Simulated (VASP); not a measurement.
# A VASP study of FeGe (PBE + D3 + U): structure first, properties next, part 2 of 5

Aim: relax FeGe with PBE + D3 + U, compute its properties on that cell and hold them against experiment. The start is a cell from a database of measured crystal structures.

VASP 6.6.1; PBE with D3, DFT+U (Fe d 6.2 eV), spin-polarised from a ferromagnetic start; plane waves and PAW (Ge_d, Fe).

So far: The starting structure; Full relaxation (PBE + D3 + U).

The database entry behind the starting cell differs from later determinations by our own check (about 0.2 % short), so it need not match the best structure at ambient conditions.

## 2. Full relaxation (PBE + D3 + U) (continued)

From OUTCAR (step 2):

```text
ion  position               nearest neighbor table
   1  0.158  0.342  0.658-   5 2.38   8 2.44   7 2.44   6 2.44   7 2.64   8 2.64   6 2.64   2 2.90
                             2 2.90   3 2.90   4 2.90   3 2.90   4 2.90
   2  0.342  0.658  0.158-   6 2.38   7 2.44   5 2.44   8 2.44   5 2.64   7 2.64   8 2.64   1 2.90
                             1 2.90   3 2.90   3 2.90   4 2.90   4 2.90
   3  0.658  0.158  0.342-   7 2.38   6 2.44   5 2.44   8 2.44   6 2.64   5 2.64   8 2.64   1 2.90
                             4 2.90   2 2.90   2 2.90   1 2.90   4 2.90
   4  0.842  0.842  0.842-   8 2.38   5 2.44   7 2.44   6 2.44   6 2.64   5 2.64   7 2.64   2 2.90
                             3 2.90   1 2.90   3 2.90   1 2.90   2 2.90
   5  0.865  0.635  0.365-   1 2.38   4 2.44   3 2.44   2 2.44   3 2.64   4 2.64   2 2.64   6 2.87
                             6 2.87   8 2.87   8 2.87   7 2.87   7 2.87
   6  0.635  0.365  0.865-   2 2.38   3 2.44   1 2.44   4 2.44   1 2.64   3 2.64   4 2.64   5 2.87
                             5 2.87   7 2.87   7 2.87   8 2.87   8 2.87
   7  0.365  0.865  0.635-   3 2.38   2 2.44   1 2.44   4 2.44   2 2.64   1 2.64   4 2.64   8 2.87
                             6 2.87   6 2.87   8 2.87   5 2.87   5 2.87
   8  0.135  0.135  0.135-   4 2.38   1 2.44   3 2.44   2 2.44   2 2.64   1 2.64   3 2.64   5 2.87
                             7 2.87   7 2.87   5 2.87   6 2.87   6 2.87

  LATTYP: Found a simple cubic cell.
 ALAT       =     4.6890000000

 Subroutine GETGRP returns: Found 12 space group operations
 (whereof  3 operations were pure point group operations)

The static configuration has the point symmetry C_3 .
 The point group associated with its full space group is T   .

 Found     11 irreducible k-points:

   k-points           NKPTS =     11   k-points in BZ     NKDIM =     11   number of bands    NBANDS=     58

   dimension x,y,z NGX =    32 NGY =   32 NGZ =   32
   dimension x,y,z NGXF=    64 NGYF=   64 NGZF=   64

   ENCUT  =  410.0 eV  30.13 Ry    5.49 a.u.   7.74  7.74  7.74*2*pi/ulx,y,z

   NELECT =      88.0000    total number of electrons

 k-points in reciprocal lattice and weights: Automatic mesh
   0.00000000  0.00000000  0.00000000       0.008
   0.20000000  0.00000000  0.00000000       0.048
   0.40000000  0.00000000  0.00000000       0.048
   0.20000000  0.20000000  0.00000000       0.096
   0.40000000  0.20000000  0.00000000       0.096
  -0.20000000  0.40000000  0.00000000       0.096
   0.40000000  0.40000000  0.00000000       0.096
   0.20000000  0.20000000  0.20000000       0.064
   0.40000000  0.20000000  0.20000000       0.192
   0.40000000  0.40000000  0.20000000       0.192
   0.40000000  0.40000000  0.40000000       0.064

 Edisp (eV)   -2.54497

atom =   5  type =  2  l = 2

 onsite density matrix

spin component  1

  0.9565 -0.0048 -0.0002  0.0048 -0.0002
 -0.0048  0.9565  0.0003  0.0048 -0.0000
 -0.0002  0.0003  0.9592  0.0001 -0.0000
  0.0048  0.0048  0.0001  0.9565 -0.0003
 -0.0002 -0.0000 -0.0000 -0.0003  0.9592

spin component  2

  0.3671  0.2701 -0.0174 -0.2701 -0.0048
  0.2701  0.3671  0.0128 -0.2701 -0.0126
 -0.0174  0.0128  0.1031 -0.0045  0.0000
 -0.2701 -0.2701 -0.0045  0.3671 -0.0174
 -0.0048 -0.0126  0.0000 -0.0174  0.1031

 occupancies and eigenvectors

  o =  0.0779  v =  0.0000  0.0000  0.0000  0.0000  0.0000  0.0546  0.5034 -0.1182  0.5580  0.6468      0.0000  0.0000  0.0000  0.0000  0.0000  0.0000  0.0000  0.0000  0.0000  0.0000
  o =  0.0779  v =  0.0000  0.0000  0.0000  0.0000  0.0000 -0.6128  0.3537 -0.6468 -0.2591 -0.1182      0.0000  0.0000  0.0000  0.0000  0.0000  0.0000  0.0000  0.0000  0.0000  0.0000
  o =  0.1224  v =  0.0000  0.0000  0.0000  0.0000  0.0000 -0.0720 -0.4247 -0.1015 -0.4967  0.7466      0.0000  0.0000  0.0000  0.0000  0.0000  0.0000  0.0000  0.0000  0.0000  0.0000
  o =  0.1224  v =  0.0000  0.0000  0.0000  0.0000  0.0000 -0.5320  0.3283  0.7466 -0.2036  0.1015      0.0000  0.0000  0.0000  0.0000  0.0000  0.0000  0.0000  0.0000  0.0000  0.0000
  o =  0.9073  v =  0.0000  0.0000  0.0000  0.0000  0.0000  0.5774  0.5774 -0.0000 -0.5774 -0.0000      0.0000  0.0000  0.0000  0.0000  0.0000  0.0000  0.0000  0.0000  0.0000  0.0000
  o =  0.9469  v =  0.5774  0.5774  0.0000 -0.5774 -0.0000  0.0000  0.0000  0.0000  0.0000  0.0000      0.0000  0.0000  0.0000  0.0000  0.0000  0.0000  0.0000  0.0000  0.0000  0.0000
  o =  0.9591  v =  0.1195 -0.0281  0.3795  0.0915  0.9125  0.0000  0.0000  0.0000  0.0000  0.0000      0.0000  0.0000  0.0000  0.0000  0.0000  0.0000  0.0000  0.0000  0.0000  0.0000
  o =  0.9591  v = -0.0366  0.1218 -0.9125  0.0852  0.3795  0.0000  0.0000  0.0000  0.0000  0.0000      0.0000  0.0000  0.0000  0.0000  0.0000  0.0000  0.0000  0.0000  0.0000  0.0000
  o =  0.9614  v = -0.6700  0.7244  0.1468  0.0544  0.0435  0.0000  0.0000  0.0000  0.0000  0.0000      0.0000  0.0000  0.0000  0.0000  0.0000  0.0000  0.0000  0.0000  0.0000  0.0000
  o =  0.9614  v =  0.4496  0.3554  0.0435  0.8050 -0.1468  0.0000  0.0000  0.0000  0.0000  0.0000      0.0000  0.0000  0.0000  0.0000  0.0000  0.0000  0.0000  0.0000  0.0000  0.0000

atom =   6  type =  2  l = 2

 onsite density matrix

spin component  1

  0.9565  0.0048 -0.0002 -0.0048 -0.0002
  0.0048  0.9565 -0.0003  0.0048  0.0000
 -0.0002 -0.0003  0.9592 -0.0001 -0.0000
 -0.0048  0.0048 -0.0001  0.9565  0.0003
 -0.0002  0.0000 -0.0000  0.0003  0.9592

spin component  2

  0.3671 -0.2701 -0.0174  0.2701 -0.0048
 -0.2701  0.3671 -0.0128 -0.2701  0.0126
 -0.0174 -0.0128  0.1031  0.0045  0.0000
  0.2701 -0.2701  0.0045  0.3671  0.0174
 -0.0048  0.0126  0.0000  0.0174  0.1031

 occupancies and eigenvectors

  o =  0.0779  v =  0.0000  0.0000  0.0000  0.0000  0.0000 -0.0770 -0.5671 -0.2531 -0.4901  0.6068      0.0000  0.0000  0.0000  0.0000  0.0000  0.0000  0.0000  0.0000  0.0000  0.0000
  o =  0.0779  v =  0.0000  0.0000  0.0000  0.0000  0.0000 -0.6104 -0.2385 -0.6068  0.3719 -0.2531      0.0000  0.0000  0.0000  0.0000  0.0000  0.0000  0.0000  0.0000  0.0000  0.0000
  o =  0.1224  v =  0.0000  0.0000  0.0000  0.0000  0.0000 -0.3598 -0.5249  0.6358 -0.1651 -0.4044      0.0000  0.0000  0.0000  0.0000  0.0000  0.0000  0.0000  0.0000  0.0000  0.0000
  o =  0.1224  v =  0.0000  0.0000  0.0000  0.0000  0.0000  0.3984 -0.1125 -0.4044 -0.5108 -0.6358      0.0000  0.0000  0.0000  0.0000  0.0000  0.0000  0.0000  0.0000  0.0000  0.0000
  o =  0.9073  v =  0.0000  0.0000  0.0000  0.0000  0.0000  0.5774 -0.5774 -0.0000  0.5774  0.0000      0.0000  0.0000  0.0000  0.0000  0.0000  0.0000  0.0000  0.0000  0.0000  0.0000
[...]
-0.0048 -0.0048  0.0001  0.9565 -0.0003
  0.0002  0.0000 -0.0000 -0.0003  0.9592

spin component  2

  0.3671  0.2701  0.0174  0.2701  0.0048
  0.2701  0.3671 -0.0128  0.2701  0.0126
  0.0174 -0.0128  0.1031 -0.0045  0.0000
  0.2701  0.2701 -0.0045  0.3671 -0.0174
  0.0048  0.0126  0.0000 -0.0174  0.1031

 occupancies and eigenvectors

  o =  0.0779  v =  0.0000  0.0000  0.0000  0.0000  0.0000  0.4057 -0.6034 -0.5496  0.1977  0.3609      0.0000  0.0000  0.0000  0.0000  0.0000  0.0000  0.0000  0.0000  0.0000  0.0000
  o =  0.0779  v =  0.0000  0.0000  0.0000  0.0000  0.0000 -0.4625 -0.1201  0.3609  0.5826  0.5496      0.0000  0.0000  0.0000  0.0000  0.0000  0.0000  0.0000  0.0000  0.0000  0.0000
  o =  0.1224  v =  0.0000  0.0000  0.0000  0.0000  0.0000 -0.1920  0.5301 -0.4471 -0.3382  0.6065      0.0000  0.0000  0.0000  0.0000  0.0000  0.0000  0.0000  0.0000  0.0000  0.0000
  o =  0.1224  v =  0.0000  0.0000  0.0000  0.0000  0.0000  0.5013 -0.0844  0.6065 -0.4169  0.4471      0.0000  0.0000  0.0000  0.0000  0.0000  0.0000  0.0000  0.0000  0.0000  0.0000
  o =  0.9073  v =  0.0000  0.0000  0.0000  0.0000  0.0000  0.5774  0.5774  0.0000  0.5774  0.0000      0.0000  0.0000  0.0000  0.0000  0.0000  0.0000  0.0000  0.0000  0.0000  0.0000
  o =  0.9469  v =  0.5774  0.5774  0.0000  0.5774  0.0000  0.0000  0.0000  0.0000  0.0000  0.0000      0.0000  0.0000  0.0000  0.0000  0.0000  0.0000  0.0000  0.0000  0.0000  0.0000
  o =  0.9591  v =  0.1208 -0.0884 -0.8057 -0.0323 -0.5722  0.0000  0.0000  0.0000  0.0000  0.0000      0.0000  0.0000  0.0000  0.0000  0.0000  0.0000  0.0000  0.0000  0.0000  0.0000
  o =  0.9591  v =  0.0324  0.0884  0.5722 -0.1208 -0.8057  0.0000  0.0000  0.0000  0.0000  0.0000      0.0000  0.0000  0.0000  0.0000  0.0000  0.0000  0.0000  0.0000  0.0000  0.0000
  o =  0.9614  v = -0.0274  0.7121 -0.1212 -0.6847  0.0936  0.0000  0.0000  0.0000  0.0000  0.0000      0.0000  0.0000  0.0000  0.0000  0.0000  0.0000  0.0000  0.0000  0.0000  0.0000
  o =  0.9614  v =  0.8064 -0.3795  0.0936 -0.4269  0.1212  0.0000  0.0000  0.0000  0.0000  0.0000      0.0000  0.0000  0.0000  0.0000  0.0000  0.0000  0.0000  0.0000  0.0000  0.0000

 average (electrostatic) potential at core
       1 -72.9933       2 -72.9933       3 -72.9933       4 -72.9933       5 -44.4731
       6 -44.4731       7 -44.4731       8 -44.4731

 E-fermi :   6.1857

 spin component 1
 k-point     1 :       0.0000    0.0000    0.0000
  band No.  band energies     occupation
    ...
     46       2.3017      1.00000
     47       2.3017      1.00000
     48       5.3533      1.00000
     49       5.3533      1.00000
     50       5.3533      1.00000
     51       6.5689      0.00047
     52       6.5689      0.00047
     53       7.1217      0.00000
     54       7.1217      0.00000
     55       7.1217      0.00000
    ...

 k-point     2 :       0.2000    0.0000    0.0000
  band No.  band energies     occupation
    ...
     47       3.9689      1.00000
     48       4.1987      1.00000
     49       4.6437      1.00000
     50       5.3073      1.00000
     51       5.4836      1.00000
     52       6.9400      0.00000
     53       7.3141      0.00000
     54       7.4109      0.00000
     55       7.7773      0.00000
     56       9.0451      0.00000
    ...

 k-point     3 :       0.4000    0.0000    0.0000
  band No.  band energies     occupation
    ...
     47       3.4550      1.00000
     48       3.9213      1.00000
     49       4.1415      1.00000
     50       4.5681      1.00000
     51       6.1724      0.56613
     52       7.4432      0.00000
     53       7.8245      0.00000
     54       7.9600      0.00000
     55       8.1079      0.00000
     56       8.3642      0.00000
    ...

 k-point     4 :       0.2000    0.2000    0.0000
  band No.  band energies     occupation
    ...
     48       4.2892      1.00000
     49       4.4068      1.00000
     50       5.5303      1.00000
     51       5.6807      0.99996
     52       6.0801      0.89215
     53       7.3942      0.00000
     54       7.5195      0.00000
     55       8.3554      0.00000
     56       8.7833      0.00000
     57       9.3954      0.00000
    ...

 k-point     5 :       0.4000    0.2000    0.0000
  band No.  band energies     occupation
    ...
     47       3.1687      1.00000
     48       3.6211      1.00000
     49       5.1753      1.00000
     50       5.4263      1.00000
     51       5.7274      0.99990
     52       6.4234      0.00854
     53       7.2010      0.00000
     54       7.3514      0.00000
     55       7.7673      0.00000
     56       9.4945      0.00000
    ...

 k-point     6 :      -0.2000    0.4000    0.0000
  band No.  band energies     occupation
    ...
     47       3.4989      1.00000
     48       3.9230      1.00000
     49       4.9418      1.00000
     50       5.3391      1.00000
     51       6.0246      0.96164
     52       6.2205      0.33266
     53       7.0567      0.00000
     54       7.1801      0.00000
     55       8.1950      0.00000
     56       9.4656      0.00000
    ...

 Edisp (eV)   -2.54492

  Total       0.04996     0.04996     0.04996    -0.00000    -0.00000     0.00000
  in kB       0.59777     0.59777     0.59777    -0.00000    -0.00000     0.00000
  external pressure =        0.60 kB  Pullay stress =        0.00 kB

  energy-cutoff  :      410.00
  volume of cell :      133.89
      direct lattice vectors                 reciprocal lattice vectors
     5.115887828  0.000000000  0.000000000     0.195469493  0.000000000 -0.000000000
    -0.000000000  5.115887828 -0.000000000    -0.000000000  0.195469493  0.000000000
     0.000000000 -0.000000000  5.115887828    -0.000000000  0.000000000  0.195469493

 POSITION                                       TOTAL-FORCE (eV/Angst)
 -----------------------------------------------------------------------------------
      0.77163      1.78631      3.32958         0.002004     -0.002004      0.002004
      1.78631      3.32958      0.77163        -0.002004      0.002004      0.002004
      3.32958      0.77163      1.78631         0.002004      0.002004     -0.002004
      4.34426      4.34426      4.34426        -0.002004     -0.002004     -0.002004
      4.36509      3.30874      1.80715         0.001176     -0.001176      0.001176
      3.30874      1.80715      4.36509        -0.001176      0.001176      0.001176
      1.80715      4.36509      3.30874         0.001176      0.001176     -0.001176
      0.75080      0.75080      0.75080        -0.001176     -0.001176     -0.001176
 -----------------------------------------------------------------------------------
    total drift:                                0.000001      0.000000     -0.000000

  FREE ENERGIE OF THE ION-ELECTRON SYSTEM (eV)
  ---------------------------------------------------
  free  energy   TOTEN  =       -36.8714378794 eV

  energy  without entropy=      -36.8279590999  energy(sigma->0) =      -36.84969849

 reached required accuracy - stopping structural energy minimisation

 total charge
# of ion       s       p       d       tot
------------------------------------------
    1        1.210   1.064  10.021  12.295
    2        1.210   1.064  10.021  12.295
    3        1.210   1.064  10.021  12.295
    4        1.210   1.064  10.021  12.295
    5        0.372   0.356   6.076   6.804
    6        0.372   0.356   6.076   6.804
    7        0.372   0.356   6.076   6.804
    8        0.372   0.356   6.076   6.804
--------------------------------------------------
tot          6.328   5.680  64.390  76.397

 magnetization (x)
# of ion       s       p       d       tot
------------------------------------------
    1        0.018  -0.096  -0.009  -0.087
    2        0.018  -0.096  -0.009  -0.087
    3        0.018  -0.096  -0.009  -0.087
    4        0.018  -0.096  -0.009  -0.087
    5        0.031  -0.003   3.476   3.504
    6        0.031  -0.003   3.476   3.504
    7        0.031  -0.003   3.476   3.504
    8        0.031  -0.003   3.476   3.504
--------------------------------------------------
tot          0.194  -0.393  13.866  13.667

[... 6 further parts left out ...]
```

The magnetic state follows from one typed start and may not be the lowest. The k-mesh is coarse for a metal. A U on the itinerant d states of such a compound is hard to justify; it moves the bands at the Fermi level and favours large moments. After so large a change of volume the plane waves of the start cell no longer fit, so the final stress carries a basis-set error. Dispersion corrections of this kind ignore metallic screening and tend to overbind metals. The run keeps the 12 symmetry operations of its start, so it cannot find a distortion of lower symmetry.

Step by step (22 of 37):

```
step  energy less that of the first step (eV)  largest force (eV/Å)  pressure (GPa)  volume (Å³)
   1                                   0.0000                0.6099           14.65       103.10
   3                                  -1.9117                0.3821           -1.53       133.44
   4                                  -1.2036                0.3991            0.00       130.36
   6                                  -1.5978                2.5948          153.31       132.19
   8                                  -1.9119                0.3415            0.76       133.15
  10                                  -1.9120                0.3592           -0.06       133.23
  11                                  -1.9120                0.3547            0.15       133.21
  13                                  -1.9126                0.3534            0.06       133.21
  15                                  -1.9151                0.3465            0.00       133.23
  16                                  -1.9185                0.3381           -0.01       133.26
  18                                  -1.9366                0.2871           -0.23       133.42
  20                                  -1.9780                0.1040           -1.81       134.07
  22                                  -1.9793                0.0975           -1.34       133.98
  23                                  -1.9800                0.0924           -0.95       133.92
  25                                  -1.9807                0.0789            0.09       133.81
  27                                  -1.9813                0.0662            0.68       133.78
  28                                  -1.9826                0.0380            1.67       133.75
  30                                  -1.9829                0.0345            2.64       133.73
  32                                  -1.9833                0.0295            2.30       133.75
  34                                  -1.9842                0.0119            1.02       133.82
  35                                  -1.9846                0.0068           -0.24       133.91
  37                                  -1.9846                0.0035            0.06       133.89
```

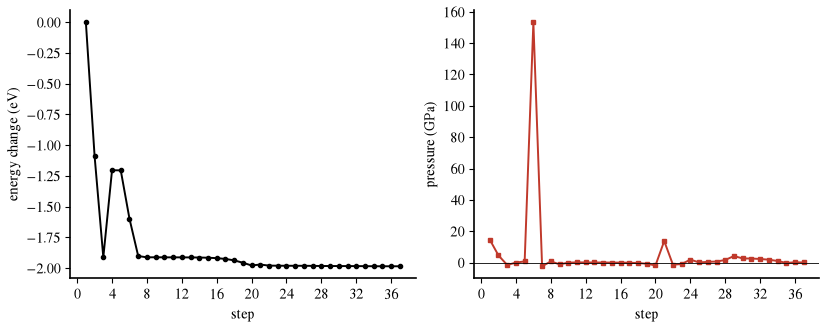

Energy and pressure along the relaxation.

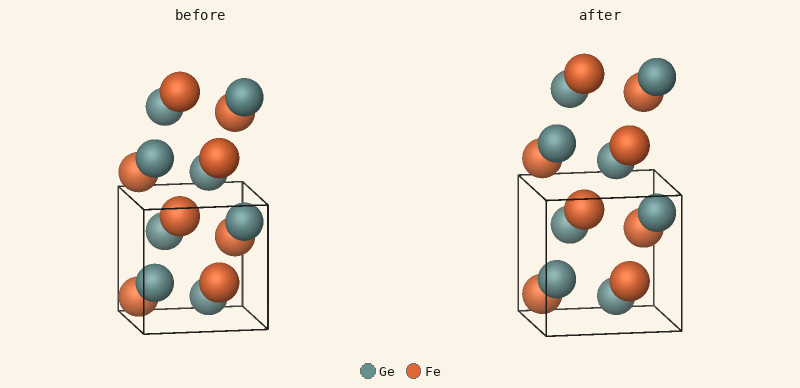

Before and after, at one scale.

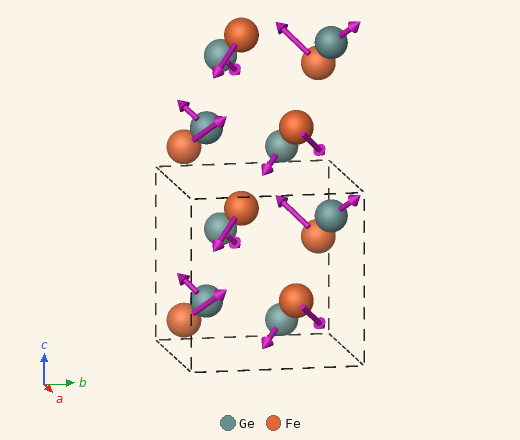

Displacements in the relaxation, exaggerated, measured against the changing cell; the longest in the cell stands for 0.10 Å. 1×1×2 cells are drawn.

```
conventional cell, symmetrised  before  after   change
                         a (Å)   4.689  5.116   +9.1 %
                         b (Å)   4.689  5.116   +9.1 %
                         c (Å)   4.689  5.116   +9.1 %
              volume (Å³/atom)   12.89  16.74  +29.9 %
```

The atoms that moved most (Å, as changes of fractional coordinates times the final cell):

```
atom      dx      dy      dz  length
 Fe8   0.060   0.060   0.060   0.104
 Fe5  -0.060   0.060  -0.060   0.104
 Fe6   0.060  -0.060  -0.060   0.104
 Fe7  -0.060  -0.060   0.060   0.104
 Ge4   0.037   0.037   0.037   0.064
 Ge1  -0.037   0.037  -0.037   0.064
 Ge2   0.037  -0.037  -0.037   0.064
 Ge3  -0.037  -0.037   0.037   0.064
```

The relaxed structure:

```xyz
8
Lattice="5.1159 0.0000 0.0000 0.0000 5.1159 0.0000 0.0000 0.0000 5.1159" Properties=species:S:1:pos:R:3 pbc="T T T"
Ge    0.7716    1.7863    3.3296
Ge    1.7863    3.3296    0.7716
Ge    3.3296    0.7716    1.7863
Ge    4.3443    4.3443    4.3443
Fe    4.3651    3.3087    1.8071
Fe    3.3087    1.8071    4.3651
Fe    1.8071    4.3651    3.3087
Fe    0.7508    0.7508    0.7508
```

This step gave:

* electrons: 88
* bands: 58
* irreducible k-points: 11
* symmetry operations: 12
* free energy (TOTEN): -36.87 eV
* energy at zero smearing: -36.85 eV
* Fermi energy: 6.186 eV
* pressure: 0.05978 GPa
* moment of the cell, from the last line of the log: 13.21 μB
* metallic: yes
* SCF cycles over all ionic steps: 278

Spin moment in the PAW sphere by atom:

```
atom  spin moment in the PAW sphere (μB)
 Ge1                               -0.09
 Ge2                               -0.09
 Ge3                               -0.09
 Ge4                               -0.09
 Fe5                                3.50
 Fe6                                3.50
 Fe7                                3.50
 Fe8                                3.50
```

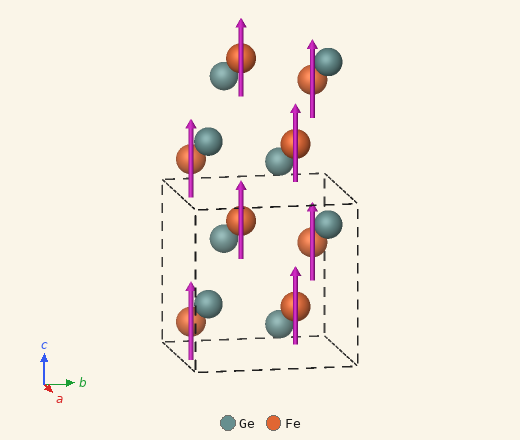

Spin moment in the PAW sphere as arrows, the longest 3.50 μB. Up and down stand for the sign. Arrows give size and sign along the axis of quantisation, drawn up and down the page. 1×1×2 cells are drawn.

It ends with a largest force of 0.003 eV/Å and a pressure of 0.06 GPa. The volume lies +29.9 % from that of the database's start. That is far more than a functional's usual error.

Run times and hardware (VASP, cell relaxation, PBE+U with dispersion, spin-polarised, FeGe, 8 atoms, k-mesh 5×5×5, cutoff 410 eV): 2 runs, 9.9 to 10 min each, on 4 MPI ranks of Intel Xeon 6975P-C (Granite Rapids), shared host.

[end of part 2 of 5]

[Lines on the potential files, build, host, timing and source positions are cut from VASP's logs without a mark.]

[Logs are printed without paths, hosts, clocks, repeated set-up lines and the standing remarks that a program may print on its own settings, such as how far it seeks lower states.]

[Hosts, paths, dates, database ids (printed as entryN), source tags and the programs' standing remarks are cut or masked in the printed files.]

[A measured line is paired with the nearest computed mode of its activity, which favours agreement.]

[In band tables of VASP the shares of atoms and orbitals are scaled to a sum of 1 inside the atoms' spheres.]
